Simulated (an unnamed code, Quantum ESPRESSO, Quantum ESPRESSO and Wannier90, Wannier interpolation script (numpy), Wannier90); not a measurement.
# Spin Hall response of TaRu

How well does TaRu turn a charge current into a spin current?

Method: PBE, plane waves, spinors with spin–orbit coupling; Wannier interpolation, in Quantum ESPRESSO and Wannier90.

**1. The structure**

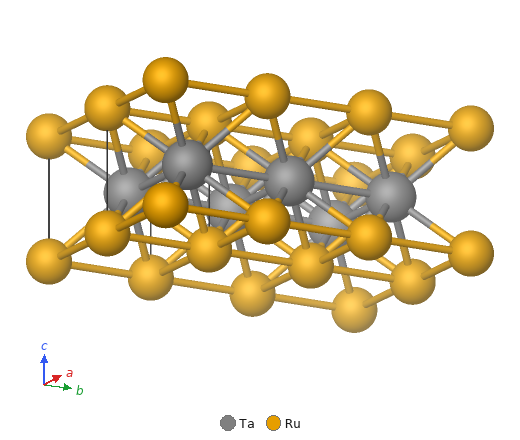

Start, viewed from a free direction; tantalum grey, ruthenium orange. 2×3×1 cells are drawn. Some periodic images of atoms are drawn too.

The cell is taken from the Crystallography Open Database. 

**2. Self-consistent run**

Without spin–orbit coupling the spin Hall conductivity of a non-magnetic crystal vanishes, so the run uses two-component states. It also sets the energy scale for the windows of the Wannier step.

The input, scf.in:

```
&control
  calculation = 'scf', prefix = 'w', outdir = './tmp', pseudo_dir = './pseudo'
/
&system
  ibrav = 0, nat = 2, ntyp = 2
  ecutwfc = 71
  occupations = 'smearing', smearing = 'mv', degauss = 0.009996
  nbnd = 55
  noncolin = .true., lspinorb = .true.
/
&electrons
  conv_thr = 1e-09, mixing_beta = 0.4, mixing_mode = 'plain', electron_maxstep = 100
/
CELL_PARAMETERS angstrom
 3.05300000 0.00000000 0.00000000
 0.00000000 3.05300000 0.00000000
 0.00000000 0.00000000 3.38900000
ATOMIC_SPECIES
 Ta 1.0 Ta.upf
 Ru 1.0 Ru.upf
ATOMIC_POSITIONS crystal
 Ta 0.50000000 0.50000000 0.50000000
 Ru 0.00000000 0.00000000 0.00000000
K_POINTS automatic
 5 5 4 0 0 0
```

Launch:

```console
$ OMP_NUM_THREADS=1 mpirun -n 2 pw.x -nk 2 -in scf.in > scf.out
```

Output:

```text
[excerpt: banner, timings and solver notes left out]
Program PWSCF v.7.5 starts
     bravais-lattice index     =            0
     lattice parameter (alat)  =       5.7693  a.u.
     unit-cell volume          =     213.1679 (a.u.)^3
     number of atoms/cell      =            2
     number of atomic types    =            2
     number of electrons       =        29.00
     number of Kohn-Sham states=           55
     kinetic-energy cutoff     =      71.0000  Ry
     charge density cutoff     =     284.0000  Ry
     scf convergence threshold =      1.0E-09
     mixing beta               =       0.4000
     number of iterations used =            8  plain     mixing
     Exchange-correlation= PBE
                           (   1   4   3   4   0   0   0)
     Non magnetic calculation with spin-orbit
     celldm(1)=   5.769334  celldm(2)=   0.000000  celldm(3)=   0.000000
     celldm(4)=   0.000000  celldm(5)=   0.000000  celldm(6)=   0.000000
     crystal axes: (cart. coord. in units of alat)
               a(1) = (   1.000000   0.000000   0.000000 )
               a(2) = (   0.000000   1.000000   0.000000 )
               a(3) = (   0.000000   0.000000   1.110056 )
     reciprocal axes: (cart. coord. in units 2 pi/alat)
               b(1) = (  1.000000  0.000000  0.000000 )
               b(2) = (  0.000000  1.000000  0.000000 )
               b(3) = (  0.000000  0.000000  0.900856 )
     PseudoPot. # 1 for Ta read from file:
     ./pseudo/Ta.upf
     Pseudo is Norm-conserving + core correction, Zval = 13.0
     Generated using ONCVPSP code by D. R. Hamann
     PseudoPot. # 2 for Ru read from file:
     ./pseudo/Ru.upf
     Pseudo is Norm-conserving + core correction, Zval = 16.0
     Generated using ONCVPSP code by D. R. Hamann
     atomic species   valence    mass     pseudopotential
     Ta               13.00     1.00000     Ta( 1.00)
     Ru               16.00     1.00000     Ru( 1.00)
     16 Sym. Ops., with inversion, found
   Cartesian axes
     site n.     atom                  positions (alat units)
         1        Ta     tau(   1) = (   0.5000000   0.5000000   0.5550278  )
         2        Ru     tau(   2) = (   0.0000000   0.0000000   0.0000000  )
     number of k points=    18  Marzari-Vanderbilt smearing, width (Ry)=  0.0100
                       cart. coord. in units 2pi/alat
        k(    1) = (   0.0000000   0.0000000   0.0000000), wk =   0.0100000
        k(    2) = (   0.0000000   0.0000000   0.2252139), wk =   0.0200000
[... cut ...]
   -20.3978 -20.3978 -19.6800 -19.6800 -11.2419 -11.2419 -11.0204 -11.0204
    15.5639  15.5639  15.9033  15.9033  17.0677  17.0677  17.3101  17.3101
    20.3156  20.3156  21.1406  21.1406  22.5940  22.5940  23.3098  23.3098
    23.7839  23.7839  25.1253  25.1253  26.0435  26.0435  27.0541  27.0541
    31.7879  31.7879  33.9640  33.9640  34.3932  34.3932  35.2677  35.2677
    35.8535  35.8535  38.5335  38.5335  43.9666  43.9666  44.5882
          k = 0.4000 0.4000 0.2252 (  2147 PWs)   bands (ev):
   -51.4301 -51.4301 -46.8248 -46.8248 -23.8396 -23.8396 -20.5801 -20.5801
   -20.4237 -20.4237 -19.7280 -19.7280 -11.2500 -11.2500 -11.0908 -11.0908
    16.4585  16.4585  16.7650  16.7650  17.3124  17.3124  17.6073  17.6073
    19.6287  19.6287  19.8275  19.8275  22.1362  22.1362  22.3636  22.3636
    24.2772  24.2772  25.5030  25.5030  27.2265  27.2265  29.7357  29.7357
    30.9226  30.9226  32.4354  32.4354  33.2434  33.2434  34.5506  34.5506
    35.8352  35.8352  37.2336  37.2336  43.3210  43.3210  43.4789
          k = 0.4000 0.4000-0.4504 (  2148 PWs)   bands (ev):
   -51.4287 -51.4287 -46.8222 -46.8222 -23.8434 -23.8434 -20.5241 -20.5241
   -20.4564 -20.4564 -19.7808 -19.7808 -11.2581 -11.2581 -11.1600 -11.1600
    17.3723  17.3723  17.5882  17.5882  18.0151  18.0151  18.6023  18.6023
    18.6585  18.6585  18.7811  18.7811  21.0656  21.0656  21.9801  21.9801
    24.9574  24.9574  25.5147  25.5147  28.6606  28.6606  29.8470  29.8470
    30.2627  30.2627  32.0149  32.0149  32.5303  32.5303  34.1464  34.1464
    35.3195  35.3195  36.1640  36.1640  44.9390  44.9433  44.9454
     the Fermi energy is    21.3589 ev
!    total energy              =    -332.66982792 Ry
     estimated scf accuracy    <          8.8E-10 Ry
     smearing contrib. (-TS)   =      -0.00003210 Ry
     internal energy E=F+TS    =    -332.66979582 Ry
     The total energy is F=E-TS. E is the sum of the following terms:
     one-electron contribution =     -57.92126247 Ry
     hartree contribution      =      46.78198291 Ry
     xc contribution           =     -63.86527964 Ry
     ewald contribution        =    -257.66523662 Ry
     convergence has been achieved in   9 iterations
     XML data file, charge density, pseudopotentials, collected wavefunctions
     Called by init_run:
     Called by electrons:
     Called by c_bands:
     Called by *egterg:
     Called by h_psi:
                                        0.00s GPU  (     318 calls)
     General routines
     Parallel routines
=------------------------------------------------------------------------------=
   JOB DONE.
=------------------------------------------------------------------------------=
=------------------------------------------------------------------------------=
   JOB DONE.
=------------------------------------------------------------------------------=
```

Wall time 30 s (2 MPI ranks of Arm Neoverse V1, shared host); 60 s of CPU time.

Read from the output:

```yaml
fermi_energy: 21.36 eV
```

The run, held to time reversal, converged; its Fermi energy lies at 21.36 eV on this program's zero.

**3. Reference path**

A path that lies mostly off the mesh serves as the test of the interpolation.

The input, bands.in:

```
&control
  calculation = 'bands', prefix = 'w', outdir = './tmp', pseudo_dir = './pseudo', verbosity = 'low'
/
&system
  ibrav = 0, nat = 2, ntyp = 2
  ecutwfc = 71
  occupations = 'smearing', smearing = 'mv', degauss = 0.009996
  nbnd = 55
  noncolin = .true., lspinorb = .true.
/
&electrons
  conv_thr = 1e-09, mixing_beta = 0.4, mixing_mode = 'plain', electron_maxstep = 100, diago_full_acc = .true.
/
CELL_PARAMETERS angstrom
 3.05300000 0.00000000 0.00000000
 0.00000000 3.05300000 0.00000000
 0.00000000 0.00000000 3.38900000
ATOMIC_SPECIES
 Ta 1.0 Ta.upf
 Ru 1.0 Ru.upf
ATOMIC_POSITIONS crystal
 Ta 0.50000000 0.50000000 0.50000000
 Ru 0.00000000 0.00000000 0.00000000
K_POINTS crystal_b
6
 0.00000000 0.00000000 0.00000000 10
 0.00000000 0.50000000 0.00000000 10
 0.50000000 0.50000000 0.00000000 10
 0.00000000 0.00000000 0.00000000 10
 0.00000000 0.00000000 0.50000000 10
 0.00000000 0.50000000 0.50000000 10
```

Launch:

```console
$ OMP_NUM_THREADS=1 mpirun -n 2 pw.x -nk 2 -in bands.in > bands.out
```

Output:

```text
[excerpt: banner, timings and solver notes left out]
[banner, memory and clock lines left out]
     bravais-lattice index     =            0
     lattice parameter (alat)  =       5.7693  a.u.
     unit-cell volume          =     213.1679 (a.u.)^3
     number of atoms/cell      =            2
     number of atomic types    =            2
     number of electrons       =        29.00
     number of Kohn-Sham states=           55
     kinetic-energy cutoff     =      71.0000  Ry
     charge density cutoff     =     284.0000  Ry
     Exchange-correlation= PBE
[...]
-51.4381 -51.4381 -46.8402 -46.8402 -23.8216 -23.8216 -20.6365 -20.6365
   -20.3955 -20.3955 -19.5988 -19.5988 -11.2238 -11.2238 -10.8969 -10.8969
    15.3602  15.3602  15.6940  15.6940  17.9472  17.9472  18.0028  18.0028
    20.6446  20.6446  21.6298  21.6298  21.9892  21.9892  22.3063  22.3063
    22.5298  22.5298  25.5580  25.5580  25.8278  25.8278  26.2420  26.2420
    30.5079  30.5079  33.3424  33.3424  33.5970  33.5970  33.7523  33.7523
    37.7897  37.7897  40.1677  40.1677  42.5079  42.5079  43.3804
     XML data file, pseudopotentials, collected wavefunctions
                                        0.00s GPU  (    1291 calls)
                                        0.00s GPU  (    1291 calls)
```

The job ended after 71 s (2 MPI ranks).

**4. Non-self-consistent run**

This interface needs every point of a uniform mesh, without symmetry, and many empty states for the outer window.

The input, nscf.in:

```
&control
  calculation = 'nscf', prefix = 'w', outdir = './tmp', pseudo_dir = './pseudo', verbosity = 'low'
/
&system
  ibrav = 0, nat = 2, ntyp = 2
  ecutwfc = 71
  occupations = 'smearing', smearing = 'mv', degauss = 0.009996
  nbnd = 90
  noncolin = .true., lspinorb = .true.
  nosym = .true., noinv = .true.
/
&electrons
  conv_thr = 1e-09, mixing_beta = 0.4, mixing_mode = 'plain', electron_maxstep = 100, diago_full_acc = .true.
/
CELL_PARAMETERS angstrom
 3.05300000 0.00000000 0.00000000
 0.00000000 3.05300000 0.00000000
 0.00000000 0.00000000 3.38900000
ATOMIC_SPECIES
 Ta 1.0 Ta.upf
 Ru 1.0 Ru.upf
ATOMIC_POSITIONS crystal
 Ta 0.50000000 0.50000000 0.50000000
 Ru 0.00000000 0.00000000 0.00000000
K_POINTS crystal
100
 0.0000000000 0.0000000000 0.0000000000 0.01000000
 0.0000000000 0.0000000000 0.2500000000 0.01000000
 0.0000000000 0.0000000000 0.5000000000 0.01000000
 ... (the rest of the uniform mesh)
```

Launch:

```console
$ OMP_NUM_THREADS=1 mpirun -n 2 pw.x -nk 2 -in nscf.in > nscf.out
```

Output:

```text
[excerpt: banner, timings and solver notes left out]
[banner, memory and clock lines left out]
     bravais-lattice index     =            0
     lattice parameter (alat)  =       5.7693  a.u.
     unit-cell volume          =     213.1679 (a.u.)^3
     number of atoms/cell      =            2
     number of atomic types    =            2
     number of electrons       =        29.00
     number of Kohn-Sham states=           90
     kinetic-energy cutoff     =      71.0000  Ry
     charge density cutoff     =     284.0000  Ry
[...]
Dense  grid:    17231 G-vectors     FFT dimensions: (  32,  32,  36)
     The potential is recalculated from file :
     ./tmp/w.save/charge-density
     Starting wfcs are   40 randomized atomic wfcs +   50 random wfcs
     Band Structure Calculation
     End of band structure calculation
     Number of k-points >= 100: set verbosity='high' to print the bands.
     the Fermi energy is    21.3589 ev
     (compare with:    21.3589 eV, computed in scf)
     XML data file, pseudopotentials, collected wavefunctions
                                        0.00s GPU  (    1899 calls)
                                        0.00s GPU  (    1899 calls)
```

The job ended after 4.7 min (2 MPI ranks; 9.4 min of CPU time).

**5. Overlaps, projections and spin matrices**

Overlaps between neighbouring points give spreads and the position operator; the spin matrices serve the spin current.

The input, pw2wan.in:

```
&inputpp
  outdir = './tmp', prefix = 'w', seedname = 'w'
  write_mmn = .true., write_amn = .true., write_spn = .true., spn_formatted = .true.
/
```

Launch:

```console
$ OMP_NUM_THREADS=1 mpirun -n 2 pw2wannier90.x -in pw2wan.in > pw2wannier90.out
```

Output:

```text
[excerpt: banner, timings and solver notes left out]
[banner, memory and clock lines left out]
     Reading nscf_save data
     ./tmp/w.save/
     IMPORTANT: XC functional enforced from input :
     Exchange-correlation= PBE
                           (   1   4   3   4   0   0   0)
     Any further DFT definition will be discarded
     Please, verify this is what you really want
     Reading collected, re-writing distributed wavefunctions
      Spin CASE ( non-collinear )
  Wannier mode is: standalone
  -----------------
  *** Reading nnkp
  -----------------
[...]
0.500000    0.500000    0.555028  1  1  1    1.000000
[... cut ...]
  *** Compute  A projections
  Number of local k points =      100
  AMN calculated
  ---------------
  *** Compute  M
  ---------------
  Number of local k points =      100
  MMN calculated
  ------------------
  *** Compute  Spin
  ------------------
  Number of local k points =      100
  SPIN calculated
  *** Orbital terms are not computed
  *** SHC terms are not computed
  ----------------
  *** Write bands
  ----------------
  *** Plot info is not printed
  *** Parity info is not printed
  ------------
  *** Stop pp
  ------------
     Internal routines:
     Internal routines:
```

Wall time 56 s (2 MPI ranks).

**6. Subspace and localisation**

Wannier90 first disentangles the subspace, then fixes the gauge.

The input, w.win:

```
num_wann = 36
num_bands = 74
exclude_bands = 1-16
dis_win_max = 63.34
dis_froz_max = 24.36
dis_num_iter = 200
dis_conv_tol = 1e-7
dis_mix_ratio = 0.8
num_iter = 200
conv_tol = 1e-6
conv_window = 4
num_print_cycles = 50
guiding_centres = true
spinors = true
spn_formatted = true
write_u_matrices = true
begin projections
f=0.500000,0.500000,0.500000:s;p;d
f=0.000000,0.000000,0.000000:s;p;d
end projections
begin unit_cell_cart
ang
 3.05300000 0.00000000 0.00000000
 0.00000000 3.05300000 0.00000000
 0.00000000 0.00000000 3.38900000
end unit_cell_cart
begin atoms_frac
Ta 0.50000000 0.50000000 0.50000000
Ru 0.00000000 0.00000000 0.00000000
end atoms_frac
mp_grid = 5 5 4
begin kpoints
 0.0000000000 0.0000000000 0.0000000000
 0.0000000000 0.0000000000 0.2500000000
 0.0000000000 0.0000000000 0.5000000000
 ... (the rest of the uniform mesh)
end kpoints
```

Launch:

```console
$ OMP_NUM_THREADS=1 mpirun -n 2 wannier90.x w > wannier90.out
```

Output:

```text
[excerpt: banners, tables of k-points and intermediate centres left out]
                                    SYSTEM
                                    ------
                              Lattice Vectors (Ang)
                    a_1     3.053000   0.000000   0.000000
                    a_2     0.000000   3.053000   0.000000
                    a_3     0.000000   0.000000   3.389000
                   Unit Cell Volume:      31.58822  (Ang^3)
                        Reciprocal-Space Vectors (Ang^-1)
                    b_1     2.058036   0.000000   0.000000
                    b_2     0.000000   2.058036   0.000000
                    b_3     0.000000   0.000000   1.853994
 *----------------------------------------------------------------------------*
 |   Site       Fractional Coordinate          Cartesian Coordinate (Ang)     |
 +----------------------------------------------------------------------------+
 | ta   1   0.50000   0.50000   0.50000   |    1.52650   1.52650   1.69450    |
 | ru   1   0.00000   0.00000   0.00000   |    0.00000   0.00000   0.00000    |
 *----------------------------------------------------------------------------*
                                ------------
                                K-POINT GRID
                                ------------
             Grid size =  5 x  5 x  4      Total points =  100
 *---------------------------------- MAIN ------------------------------------*
 |  Number of Wannier Functions               :                36             |
 |  Number of Objective Wannier Functions     :                36             |
 |  Number of input Bloch states              :                74             |
[... cut ...]
  WF centre and spread    4  (  1.526499,  1.526500,  0.779689 )     1.09718537
  WF centre and spread    5  (  2.361636,  1.525325,  1.694497 )     1.21621816
  WF centre and spread    6  (  0.691371,  1.527103,  1.694503 )     1.21622249
  WF centre and spread    7  (  1.525340,  0.691375,  1.694497 )     1.21622667
  WF centre and spread    8  (  1.527112,  2.361627,  1.694502 )     1.21621093
  WF centre and spread    9  (  1.526496,  1.526500,  0.779689 )     1.09719314
  WF centre and spread   10  (  1.526501,  1.526500,  2.609309 )     1.09720642
  WF centre and spread   11  (  1.526501,  1.526500,  1.694501 )     1.06596546
  WF centre and spread   12  (  1.526501,  1.526500,  1.694499 )     1.06597109
  WF centre and spread   13  (  1.526500,  1.526499,  1.694502 )     1.06597423
  WF centre and spread   14  (  1.526500,  1.526500,  1.694499 )     1.06597125
  WF centre and spread   15  (  0.691380,  1.527657,  1.694500 )     1.21623191
  WF centre and spread   16  (  2.361611,  1.525927,  1.694499 )     1.21623411
  WF centre and spread   17  (  1.526478,  1.526512,  1.694500 )     1.09593037
  WF centre and spread   18  (  1.526465,  1.526477,  1.694500 )     1.09593101
  WF centre and spread   19  (  0.000332,  0.744275, -0.000789 )     1.10095753
  WF centre and spread   20  (  0.744270,  0.001079, -0.000731 )     1.10095570
  WF centre and spread   21  (  0.000326,  0.000611,  0.792212 )     1.09859794
  WF centre and spread   22  (  0.000581,  0.000250,  0.792206 )     1.09859922
  WF centre and spread   23  ( -0.744321,  0.000194,  0.000340 )     1.10098926
  WF centre and spread   24  ( -0.744282, -0.000772,  0.000542 )     1.10095812
  WF centre and spread   25  ( -0.000061, -0.744282,  0.000531 )     1.10097719
  WF centre and spread   26  (  0.000934, -0.744325,  0.000245 )     1.10099738
  WF centre and spread   27  ( -0.000325, -0.000597, -0.792135 )     1.09856787
  WF centre and spread   28  ( -0.000571, -0.000266, -0.792141 )     1.09856620
  WF centre and spread   29  ( -0.000006, -0.000001,  0.000020 )     0.79786369
  WF centre and spread   30  ( -0.000006, -0.000001,  0.000140 )     0.79785315
  WF centre and spread   31  ( -0.000004, -0.000010,  0.000189 )     0.79786464
  WF centre and spread   32  (  0.000001,  0.000008,  0.000037 )     0.79787432
  WF centre and spread   33  (  0.744236, -0.000199, -0.000365 )     1.10094333
  WF centre and spread   34  ( -0.000913,  0.744234, -0.000293 )     1.10095079
  WF centre and spread   35  ( -0.000190,  0.000003, -0.000002 )     0.78711987
  WF centre and spread   36  ( -0.000012, -0.000211, -0.000002 )     0.78712235
  Sum of centres and spreads ( 27.476994, 27.476996, 30.501008 )    38.54205845
         Spreads (Ang^2)       Omega I      =    32.193288588
        ================       Omega D      =     0.002631573
                               Omega OD     =     6.346138285
    Final Spread (Ang^2)       Omega Total  =    38.542058446
 Writing checkpoint file w.chk... done
 *---------------------------------------------------------------------------*
 |                               PLOTTING                                    |
 *---------------------------------------------------------------------------*
 *===========================================================================*
 *===========================================================================*
 All done: wannier90 exiting
```

Numbers from this step:

```
gauge-invariant spread : 32.19 Å²
diagonal spread        : 0.002632 Å²
off-diagonal spread    : 6.346 Å²
total spread           : 38.54 Å²
```

(Part 1 of 2 ends here.)

[Logs and program files are shortened in this print: banners, set-up blocks, solver, clock and traceback lines can be left out without a mark of their own.]

[Logs are printed without paths, hosts, clocks, repeated set-up lines and the standing remarks that a program may print on its own settings, such as how far it seeks lower states.]

[Hosts, paths, dates, database ids (printed as entryN), source tags and the programs' standing remarks are cut or masked in the printed files.]

[Where a cell is said to come from a database of computed structures, the database is the Materials Project.]

[Lattice constants of own cells that a recipe calls measured were typed without a cited source.]
